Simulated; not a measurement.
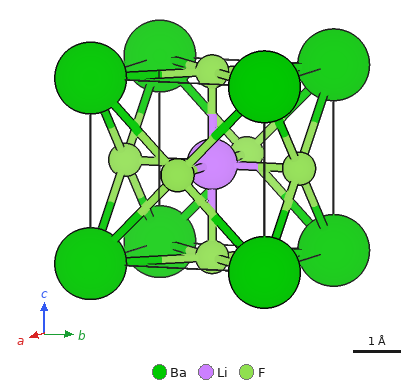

A ball-and-stick rendering, viewed slightly off an axis. The edges of the conventional unit cell are marked.

BaLiF$_{3}$, cubic perovskite, space group Pm-3m (No. 221), a = 3.981 Å, b = 3.981 Å, c = 3.981 Å, α = 90.00°, β = 90.00°, γ = 90.00°. The cell started as a structure listed in the Materials Project. Earlier steps of the study, as a rule a relaxation of our own, may have changed the cell and positions, so they can lie some per cent off the listed ones. It was the input of a calculation with the program.

This one geometry was computed with an electronic-structure code (DFT, plane waves, PAW) at six levels of theory: PBE, r2SCANh, HSE06, r2SCAN, PBE0 and PBE with spin-orbit coupling. It was relaxed beforehand with r2SCAN.

Which level gives the highest pressure at this volume, and what does that say about its equilibrium volume?

Answer. Highest: PBE (3.0 GPa) and PBE with spin-orbit coupling (3.0 GPa), which points to the largest equilibrium volume. Lowest, with the smallest volume: r2SCANh (-0.5 GPa) and r2SCAN (0.0 GPa). Levels within 0.5 GPa of each other can't be told apart.

How does the band gap change with the level of theory?

Answer. PBE with spin-orbit coupling: a gap of 6.69 eV, direct; PBE: a gap of 6.74 eV, direct; r2SCAN: a gap of 7.40 eV, direct; r2SCANh: a gap of 8.42 eV, direct; HSE06: a gap of 8.75 eV, direct; PBE0: a gap of 9.52 eV, direct.

Collect the results in a table.

Answer.
| level | cutoff (eV) | k-mesh of the run's cell | gap (eV) | pressure (GPa) |
| --- | --- | --- | --- | --- |
| PBE | 420 | 6×6×6 | 6.74 | 3.0 |
| r2SCANh | 500 | 4×4×4 | 8.42 | -0.5 |
| HSE06 | 420 | 4×4×4 | 8.75 | 0.9 |
| r2SCAN | 500 | 6×6×6 | 7.40 | 0.0 |
| PBE0 | 420 | 4×4×4 | 9.52 | 0.7 |
| PBE with spin-orbit coupling | 420 | 6×6×6 | 6.69 | 3.0 |

Gaps are taken on the k-mesh or band path of each run.

Run times: 6 timed runs behind this (inputs of 5 atoms) needed 0.81 to 18 s of wall time each (median 8.2 s), on 4 threads of Intel Xeon 6975P-C (Granite Rapids). Of these: PBE band structure, 0.81 s; r2SCAN single point, 1.1 s; PBE0 single point, 14 s; HSE06 single point, 14 s; r2SCANh single point, 18 s. Launch command: `dft run input.yaml --threads 4 --pin off --max-ram 5529MiB --backend cpu --events-out ev --progress --plain --runs-dir out`. The times give a sense of scale, and aren't a controlled comparison. The hosts were shared with other jobs. The program was a development build.
